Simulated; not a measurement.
# Magnetic state of SrCo2P2 from several starts

Aim: find out whether SrCo2P2 carries moments, and which collinear order costs least.

Method: PBE; plane-wave spin-polarised DFT, collinear, PAW, self-consistent single point; PAW set soft_1.

In doubt: warnings of the run leave room for a lower electronic state (step 3), so energies may not be the lowest and differences between runs may mislead.

**1. Set-up**

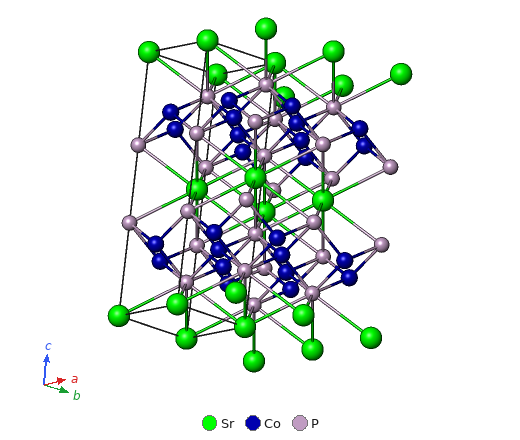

The starting structure, seen from a free direction (strontium green, cobalt blue, phosphorus pink). 2×2×1 cells are drawn. This picture shows the conventional cell, with its axes. Some periodic images of atoms are drawn too.

**2. Order 1, typed as ferro ++**

A self-consistent run from these starting moments shows which magnetic state they lead to.

All moments start parallel, the simplest order.

The input, input.yaml:

```yaml
crystal:
  lattice:
    - [-1.897, 1.897, 5.805]
    - [1.897, -1.897, 5.805]
    - [1.897, 1.897, -5.805]
  atoms:
    - { symbol: Sr, position: [0.0, 0.0, 0.0] }
    - { symbol: Co, position: [0.75, 0.25, 0.5], spin: 2.0 }
    - { symbol: Co, position: [0.25, 0.75, 0.5], spin: 2.0 }
    - { symbol: P, position: [0.3525, 0.3525, 0.0] }
    - { symbol: P, position: [0.6475, 0.6475, 0.0] }
magnetization:
  spin_polarized: true
kpoints:
  mp_grid: { grid: [12, 12, 12] }
hamiltonian:
  xc: pbe
  pseudopotentials: { kind: paw, paw: { folder: soft_1 } }
scf:
  occupations: { method: fermi_dirac, width: 0.05 }
  lower_state_search: "off"
checkpoint:
  write: ground.run
  compress: false
  write_wavefunctions: false
  write_every: 100000
```

Command:

```console
$ dft run input.yaml --threads 4 --pin off --max-ram 8192MiB --backend cpu --events-out ev --progress --plain --runs-dir out
```

Numbers of over 12 decimals in the logs are rounded to 6 here.

What it wrote:

```text
basis.fft_grid_basis auto: the FFT boxes are laid along the combinations [[1, 0, 1], [0, 1, 1], [0, 0, 1]] of the cell's own vectors, 3.794, 3.794 and 6.395 Å long. The dense box has 27×27×45 points. Along the cell's own vectors, as sized, it would have 45×45×45, 2.78 times as many. Of the 16 symmetry operations that the crystal satisfies within crystal.symmetry.tolerance (time reversal apart; of a slab, those that k [...]
Engine: dft, aarch64-unknown-linux-gnu
Pseudopotentials: kind: paw
Pseudopotential: Sr, paw, valence charge 10, recommended cutoff 420 eV (normal), soft_1/Sr.paw
Pseudopotential: Co, paw, valence charge 17, recommended cutoff 420 eV (normal), soft_1/Co.paw
Pseudopotential: P, paw, valence charge 5, recommended cutoff 420 eV (normal), soft_1/P.paw
Functional definition: PBE
  parameter kappa = 0.804
  parameter beta = 0.066725
  exchange = pbe_x(kappa = kappa, mu = beta*pi^2/3)
  correlation = pbe_c(beta = beta)
Crystal: 5 atoms, lattice volume = 83.560 Å³
Basis set: ecut = 420 eV, 1623 PW (Γ), FFT grids on a1+a3, a2+a3, a3
Bands: 35, of which v1, the nominal top of the filled ones, is band 27 counted from 1 (26 counted from 0)
Symmetry: 16 space group operations
Space group: I4/mmm (ITA 139), of the structure as read, at distance tolerance 4.4e-5 Å
Magnetic group: BNS 139.531 (UNI 1191), of the structure as read, at distance tolerance 4.4e-5 Å
k-points: 163 of 1728
Non-local potential: Sr, projectors of the file, l = 0: 3, l = 1: 2, l = 2: 2
Non-local potential: Co, projectors of the file, l = 0: 3, l = 1: 2, l = 2: 3, l = 3: 1
Non-local potential: P, projectors of the file, l = 0: 2, l = 1: 2, l = 2: 1
PAW form: soft (Blöchl's): semilocal exchange-correlation on the pseudo side does not see the compensation charge
PAW one-centre angular grid: Sr, 110 points (default); XC on 64 Gauss nodes
PAW one-centre angular grid: Co, 590 points (default); XC on 64 Gauss nodes
PAW one-centre angular grid: P, 110 points (default); XC on 64 Gauss nodes
Initial density: superposition of atomic densities (chi_scale 0.1, normalization cell, long waves kept (reshape's long-wave potential 0.02 eV rms))
Starting moments: Σ|m| = 4 μB on 2 of 5 sites
Initial wavefunctions: pseudopotential atomic-orbital guess
Functional: x = pbe(κ = 0.804, μ = 0.219515), c = pbe(β = 0.066725)
SCF iter   1: F=—  HF=-15312.649678 eV  |F-HF|=—  |Δ(HF+E_count)|=         —  Δρ=9.45e-2 (↑9.45e-2 ↓4.49e-2)  dr2=1.60e1  dr2_m=5.74e-1  M=2.899 μB ∫|m|=3.149 μB  β_m=0.30  ethr=3.10e-3  ⟨swp⟩=9.8  Hψ=63835  notcnv=0  defer=21
preconditioner: auto → Kerker (q_TF=auto, 2.537 Å⁻¹)  [metal: Δε(μ)=0.002 eV  Ē_g=9.175 eV  σ=0.050 eV  W_gap=0.01  n_scr=24 (ndim 8)  ℏωp=24.4 eV  f_vac=0.000  D(μ)=6.48/eV (n_scr^D=78)]
spin=Collinear: Kerker preconditioning applied to the charge; magnetization (m = ρ↑ − ρ↓) channel mixes plain (no charge-response kernel on spin).
SCF iter   2: F=—  HF=-15311.982028 eV  |F-HF|=—  |Δ(HF+E_count)|=   6.68e-1  Δρ=1.08e-1 (↑1.95e-2 ↓1.08e-1)  dr2=6.30e0  dr2_m=2.53e0  M=1.706 μB ∫|m|=1.988 μB  β_m=0.30  ethr=3.10e-3  ⟨swp⟩=3.7  Hψ=27344  notcnv=0  defer=421
SCF iter   3: F=—  HF=-15311.674716 eV  |F-HF|=—  |Δ(HF+E_count)|=   3.07e-1  Δρ=5.06e-2 (↑3.38e-2 ↓5.06e-2)  dr2=3.72e-1  dr2_m=1.29e0  M=1.688 μB ∫|m|=1.992 μB  β_m=0.30  ethr=3.10e-3  ⟨swp⟩=2.3  Hψ=19331  notcnv=0  defer=506
SCF iter   4: F=—  HF=-15311.910688 eV  |F-HF|=—  |Δ(HF+E_count)|=   2.36e-1  Δρ=3.67e-2 (↑3.46e-2 ↓3.67e-2)  dr2=3.88e-2  dr2_m=9.67e-1  M=1.518 μB ∫|m|=1.811 μB  β_m=0.30  ethr=6.89e-4  ⟨swp⟩=3.3  Hψ=20182  notcnv=0  defer=510
SCF iter   5: F=—  HF=-15311.971872 eV  |F-HF|=—  |Δ(HF+E_count)|=   6.12e-2  Δρ=3.44e-2 (↑2.70e-2 ↓3.44e-2)  dr2=8.01e-2  dr2_m=7.18e-1  M=1.376 μB ∫|m|=1.652 μB  β_m=0.30  ethr=7.18e-5  ⟨swp⟩=2.3  Hψ=20440  notcnv=0  defer=510
SCF iter   6: F=—  HF=-15312.021721 eV  |F-HF|=—  |Δ(HF+E_count)|=   4.98e-2  Δρ=2.90e-2 (↑2.90e-2 ↓2.14e-2)  dr2=4.42e-2  dr2_m=4.86e-1  M=1.288 μB ∫|m|=1.558 μB  β_m=0.30  ethr=7.18e-5  ⟨swp⟩=2.3  Hψ=18257  notcnv=0  defer=495
SCF iter   7: F=—  HF=-15312.056473 eV  |F-HF|=—  |Δ(HF+E_count)|=   3.48e-2  Δρ=2.43e-2 (↑2.43e-2 ↓1.83e-2)  dr2=2.76e-2  dr2_m=3.47e-1  M=1.206 μB ∫|m|=1.459 μB  β_m=0.30  ethr=7.18e-5  ⟨swp⟩=1.6  Hψ=14213  notcnv=0  defer=473
SCF iter   8: F=—  HF=-15312.076848 eV  |F-HF|=—  |Δ(HF+E_count)|=   2.04e-2  Δρ=1.83e-2 (↑1.75e-2 ↓1.83e-2)  dr2=5.88e-4  dr2_m=2.45e-1  M=1.144 μB ∫|m|=1.375 μB  β_m=0.30  ethr=5.12e-5  ⟨swp⟩=1.9  Hψ=13413  notcnv=0  defer=473
Mixer restart at iter 8: flushing history
spin-set hold released at iteration 8 (site moments contracting): the magnetisation degrees of freedom join the quasi-Newton model from the next iteration; the mixer history was flushed
SCF iter   9: F=—  HF=-15312.093585 eV  |F-HF|=—  |Δ(HF+E_count)|=   1.67e-2  Δρ=1.52e-2 (↑1.51e-2 ↓1.52e-2)  dr2=1.42e-4  dr2_m=1.75e-1  M=1.088 μB ∫|m|=1.303 μB  β_m=0.40  ethr=1.09e-6  ⟨swp⟩=2.7  Hψ=21624  notcnv=0  defer=473
[...]
SCF iter  11: F=—  HF=-15312.134796 eV  |F-HF|=—  |Δ(HF+E_count)|=   5.28e-3  Δρ=2.18e-3 (↑2.18e-3 ↓5.72e-4)  dr2=4.69e-3  dr2_m=8.67e-4  M=0.766 μB ∫|m|=0.883 μB  β_m=0.60  ethr=2.63e-7  ⟨swp⟩=3.1  Hψ=26058  notcnv=0  defer=447
SCF iter  12: F=—  HF=-15312.135262 eV  |F-HF|=—  |Δ(HF+E_count)|=   4.65e-4  Δρ=1.20e-3 (↑1.20e-3 ↓5.02e-4)  dr2=2.16e-3  dr2_m=2.21e-4  M=0.755 μB ∫|m|=0.859 μB  β_m=0.80  ethr=2.63e-7  ⟨swp⟩=2.1  Hψ=18240  notcnv=0  defer=449
SCF iter  13: F=—  HF=-15312.135443 eV  |F-HF|=—  |Δ(HF+E_count)|=   1.81e-4  Δρ=3.52e-4 (↑3.52e-4 ↓1.48e-4)  dr2=2.51e-4  dr2_m=1.32e-5  M=0.747 μB ∫|m|=0.838 μB  β_m=0.79  ethr=2.63e-7  ⟨swp⟩=2.9  Hψ=20908  notcnv=0  defer=449
SCF iter  14: F=—  HF=-15312.135425 eV  |F-HF|=—  |Δ(HF+E_count)|=   1.84e-5  Δρ=8.61e-5 (↑8.61e-5 ↓7.53e-5)  dr2=1.64e-5  dr2_m=4.31e-7  M=0.745 μB ∫|m|=0.835 μB  β_m=0.89  ethr=2.63e-7  ⟨swp⟩=2.0  Hψ=13541  notcnv=0  defer=448
SCF iter  15: F=—  HF=-15312.135424 eV  |F-HF|=—  |Δ(HF+E_count)|=   6.85e-7  Δρ=3.97e-5 (↑3.97e-5 ↓2.08e-5)  dr2=2.18e-6  dr2_m=1.36e-7  M=0.745 μB ∫|m|=0.834 μB  β_m=0.86  ethr=3.03e-8  ⟨swp⟩=2.0  Hψ=13732  notcnv=0  defer=448
SCF iter  16: F=—  HF=-15312.135424 eV  |F-HF|=—  |Δ(HF+E_count)|=   1.17e-7  Δρ=3.45e-5 (↑3.21e-5 ↓3.45e-5)  dr2=3.42e-6  dr2_m=9.51e-9  M=0.744 μB ∫|m|=0.834 μB  β_m=0.93  ethr=4.03e-9  ⟨swp⟩=2.4  Hψ=17761  notcnv=0  defer=448
SCF iter  17: F=—  HF=-15312.135424 eV  |F-HF|=—  |Δ(HF+E_count)|=   1.55e-7  Δρ=1.53e-5 (↑1.17e-5 ↓1.53e-5)  dr2=5.95e-7  dr2_m=3.91e-9  M=0.745 μB ∫|m|=0.834 μB  β_m=0.97  ethr=4.03e-9  ⟨swp⟩=1.0  Hψ=10973  notcnv=0  defer=448
iter 18 met the thresholds in force, and the SCF goes on: an eigenvalue changes by 0.97 meV, over its tolerance of 0.50 meV (output.eigenvalues, Limitations)
SCF iter  18: F=-15312.135424 eV  HF=-15312.135424 eV  |F-HF|=4.20e-8  |Δ(HF+E_count)|=   3.72e-8  Δρ=4.18e-6 (↑4.18e-6 ↓3.80e-6)  dr2=4.75e-8  dr2_m=1.16e-10  M=0.745 μB ∫|m|=0.834 μB  β_m=0.98  ethr=1.85e-10  ⟨swp⟩=2.0  Hψ=28413  notcnv=0
SCF iter  19: F=-15312.135424 eV  HF=-15312.135424 eV  |F-HF|=5.37e-10  |Δ(HF+E_count)|=   2.92e-9  Δρ=5.67e-7 (↑5.67e-7 ↓4.16e-7)  dr2=6.42e-10  dr2_m=6.85e-12  M=0.745 μB ∫|m|=0.834 μB  ethr=8.80e-11  ⟨swp⟩=1.1  Hψ=24051  notcnv=0
SCF 1 converged in 19 iterations: F = -15312.135424 eV  dr2 = 6.42e-10
  greatest PAW one-centre occupation: 1.000 electrons in one spin orbital (limit 2), on the Co atom at site 2 (counted from 0), in its partial waves of l = 1
SCF converged after 19 iterations
an eigenvalue changed by more than its tolerance at an iteration that met the thresholds in force, so the SCF went on 1 time: the last check found none over its tolerance
Magnetization: 0.7450 μB (27.3725 up, 26.6275 down)
Absolute magnetization: 0.8347 μB (∫|ρ↑−ρ↓|, with the PAW one-centre terms)
Spin contamination: 0.0236 ħ² per cell (⟨S²⟩ above its minimum at these occupations)
Per-site moments (μB) at R_I (Å): [(0.00828652, 1.312877), (0.361963, 0.923739), (0.361963, 0.923739), (0.00216992, 0.923739), (0.00216992, 0.923739)]
Free energy (F): -15312.135424 eV
Harris-Foulkes:  -15312.135424 eV  (|F-HF|=5.37e-10)
Internal energy: -15312.106289 eV  (E = F + TS)
E sigma→0 (E₀):  -15312.120856 eV
Entropy (-TS):   -0.029135 eV (-5.827 meV/atom)
Fermi energy:    12.122475 eV
--- Per-component energies (eV) ---
  E_band       = -716.262514
  E_kinetic    = 964.335214
  E_local      = -9510.901302  (includes V_loc(G=0)·N_el)
  E_nonlocal   = 1171.210226
  E_hartree    = 4179.555269
  E_xc         = -508.766589
  E_vxc        = -519.468316  (∫ρ·V_xc dr)
  E_paw        = -6956.808508  (= ΣΔE_a)
  E_vpaw       = -1180.551893  (= ΣTr[D̂ρ^β])
  E_aug_tail   = -0.000037  (compensation charges beyond the density's cutoff)
  E_ewald      = -4650.730562
  E_smearing   = -0.029135  (= −TS)
  E_closure    = -0.000000  (closes the sum)
  Σ components = -15312.135424   (vs F -15312.135424, Δ=0.00e0)
```

It took 28 s on 4 threads of Arm Neoverse V1, shared host; peak memory 0.83 GiB.

Site moment by atom:

| atom | site moment (μB) |
| --- | --- |
| Sr1 | 0.008 |
| Co2 | 0.362 |
| Co3 | 0.362 |
| P4 | 0.002 |
| P5 | 0.002 |

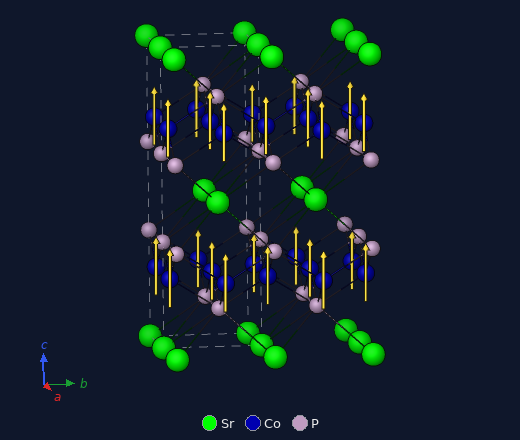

Site moment as arrows, the longest 0.362 μB. Up and down stand for the sign. Arrows give size and sign along the axis of quantisation, drawn up and down the page. 2×2×1 conventional cells are drawn. Some periodic images of atoms are drawn too.

The run ends ferromagnetic, with moments up to 0.362 μB.

**3. Order 2, typed as antiferro +−**

Now an order with opposed moments, at the same cutoff and smearing.

input.yaml, as its differences from that of step 2:

```diff
@@ -8,3 +8,3 @@
     - { symbol: Co, position: [0.75, 0.25, 0.5], spin: 2.0 }
-    - { symbol: Co, position: [0.25, 0.75, 0.5], spin: 2.0 }
+    - { symbol: Co, position: [0.25, 0.75, 0.5], spin: -2.0 }
     - { symbol: P, position: [0.3525, 0.3525, 0.0] }
```

What it wrote:

```text
[...]
Crystal: 5 atoms, lattice volume = 83.560 Å³
Basis set: ecut = 420 eV, 1623 PW (Γ), FFT grids on a1+a3, a2+a3, a3
Bands: 35, of which v1, the nominal top of the filled ones, is band 27 counted from 1 (26 counted from 0)
Symmetry: 8 space group operations
[...]
k-points: 163 of 1728 (time reversal used)
[...]
Starting moments: Σ|m| = 4 μB on 2 of 5 sites
Starting magnetic order: antiferromagnet; an inversion exchanges its spin sublattices: spin-degenerate at every k-point
[...]
SCF iter   1: F=—  HF=-15312.936385 eV  |F-HF|=—  |Δ(HF+E_count)|=         —  Δρ=8.09e-2 (↑8.09e-2 ↓8.09e-2)  dr2=1.79e1  dr2_m=9.21e-1  M=0.000 μB ∫|m|=2.894 μB  β_m=0.30  ethr=3.10e-3  ⟨swp⟩=9.5  Hψ=64453  notcnv=0  defer=61
[...]
SCF iter  26: F=-15312.114259 eV  HF=-15312.114259 eV  |F-HF|=4.48e-9  |Δ(HF+E_count)|=  8.35e-10  Δρ=1.47e-6 (↑1.47e-6 ↓1.11e-6)  dr2=4.63e-9  dr2_m=4.18e-11  M=-0.000 μB ∫|m|=0.000 μB  ethr=2.29e-11  ⟨swp⟩=1.2  Hψ=25589  notcnv=0
WARN: the starting moments were not kept: the SCF closed with an absolute magnetisation of 1.7e-5 μB, where they sum to 4 μB in size (2 sites). That is at most 0.1 of that sum. Measured as dr2_m measures the in/out step, that magnetisation stands 2.8e-10 eV from none, at or under the dr2_threshold of 1.0e-7 eV: it is no larger than a step whose dr2_m would equal this threshold. The system may hold no moment; this SCF [...]
The SCF converged. Along the directions that its mixing steps explored, a Ritz value of the dielectric operator 1 − χ₀K read negative at each of the last 4 readings (its real part and the size of its imaginary part sum to between -0.53 and -0.53).
SCF 1 converged in 26 iterations: F = -15312.114259 eV  dr2 = 4.63e-9
[...]
No search for a lower state was made along the close's negative reading: the deck asks for none (scf.lower_state_search: off) (following: asked_to_warn; scf.lower_state_search in the input reference).
SCF converged after 26 iterations
Magnetization: -0.0000 μB (27.0000 up, 27.0000 down)
Absolute magnetization: 0.0000 μB (∫|ρ↑−ρ↓|, with the PAW one-centre terms)
[...]
Per-site moments (μB) at R_I (Å): [(-1.376205504666657e-7, 1.312877), (-9.057439638105543e-6, 0.923739), (5.012201968207081e-6, 0.923739), (1.3797088087834386e-7, 0.923739), (1.3797088074235016e-7, 0.923739)]
Free energy (F): -15312.114259 eV
[...]
Internal energy: -15312.068960 eV  (E = F + TS)
E sigma→0 (E₀):  -15312.091609 eV
Entropy (-TS):   -0.045299 eV (-9.060 meV/atom)
Fermi energy:    12.158209 eV
[...]
```

Wall time 57 s (4 threads); peak memory 0.87 GiB.

The site moment vanishes on all atoms.

The run ends non-magnetic by the rule used here (no moment over 0.15 μB; the largest is 0.000), 4.23 meV an atom above the first run in free energy.

**4. Order 3, typed as antiferro q=(1/2,1/2,1/2) +−+−**

Wavevectors q are in fractions of the reciprocal vectors of the first cell as typed.

This order needs a doubled cell of 10 atoms.

input.yaml, the sections that differ from step 3:

```yaml
crystal:
  lattice:
    - [-3.794, 3.794, 11.61]
    - [0.0, 0.0, 11.61]
    - [0.0, 3.794, 0.0]
  atoms:
    - { symbol: Sr, position: [0.0, 0.0, 0.0] }
    - { symbol: Sr, position: [0.5, 0.0, 0.0] }
    - { symbol: Co, position: [0.0, 0.25, 0.5], spin: 2.0 }
    - { symbol: Co, position: [0.5, 0.25, 0.5], spin: -2.0 }
    - { symbol: Co, position: [0.5, 0.75, 0.5], spin: 2.0 }
    - { symbol: Co, position: [0.0, 0.75, 0.5], spin: -2.0 }
    - { symbol: P, position: [0.0, 0.3525, 0.0] }
    - { symbol: P, position: [0.5, 0.3525, 0.0] }
    - { symbol: P, position: [0.0, 0.6475, 0.0] }
    - { symbol: P, position: [0.5, 0.6475, 0.0] }
kpoints:
  mp_grid: { grid: [6, 12, 12] }
# magnetization, hamiltonian, scf, checkpoint: as in step 3
```

What it wrote:

```text
[...]
Crystal: 10 atoms, lattice volume = 167.119 Å³
Basis set: ecut = 420 eV, 3247 PW (Γ)
Bands: 70, of which v1, the nominal top of the filled ones, is band 54 counted from 1 (53 counted from 0)
Symmetry: 16 space group operations
[...]
k-points: 100 of 864
[...]
Starting moments: Σ|m| = 8 μB on 4 of 10 sites
[...]
Free energy (F): -30624.267922 eV
[...]
Internal energy: -30624.206410 eV  (E = F + TS)
E sigma→0 (E₀):  -30624.237166 eV
Entropy (-TS):   -0.061513 eV (-6.151 meV/atom)
Fermi energy:    12.120052 eV
[...]
[key lines of the parts left out:]
SCF converged after 18 iterations
Magnetization: 0.0000 μB (54.0000 up, 54.0000 down)
```

It took 41 s on 4 threads; peak memory 1.6 GiB; 2.5 min of CPU time.

Site moment by atom:

| atom | site moment (μB) |
| --- | --- |
| Sr1 | 0.000 |
| Sr2 | 0.000 |
| Co3 | 0.345 |
| Co4 | -0.345 |
| Co5 | 0.345 |
| Co6 | -0.345 |
| P7 | 0.001 |
| P8 | -0.001 |
| P9 | -0.001 |
| P10 | 0.001 |

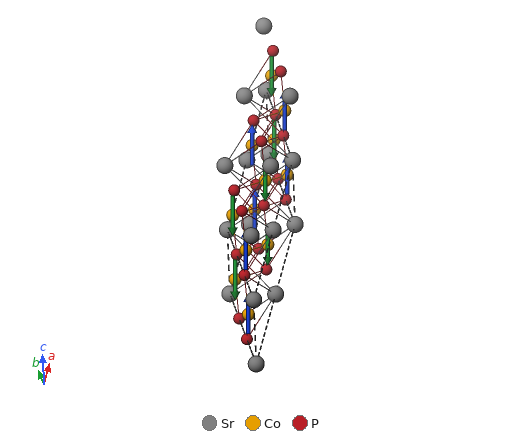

Site moment as arrows, the longest 0.345 μB. Up and down stand for the sign. Arrows give size and sign along the axis of quantisation, drawn up and down the page. The two directions have two colours. Bonds to atoms that aren't drawn are left out. 1×1×2 cells are drawn. Some periodic images of atoms are drawn too.

The run ends antiferromagnetic, with moments up to 0.345 μB, 0.293 meV an atom above the first run in free energy.

(Part 1 of 2 ends here.)

[Logs and program files are shortened in this print: banners, set-up blocks, solver, clock and traceback lines can be left out without a mark of their own.]

[Logs are printed without paths, hosts, clocks, repeated set-up lines and the standing remarks that a program may print on its own settings, such as how far it seeks lower states.]

[Hosts, paths, dates, database ids (printed as entryN), source tags and the programs' standing remarks are cut or masked in the printed files.]

[Where a cell is said to come from a database of computed structures, the database is the Materials Project.]
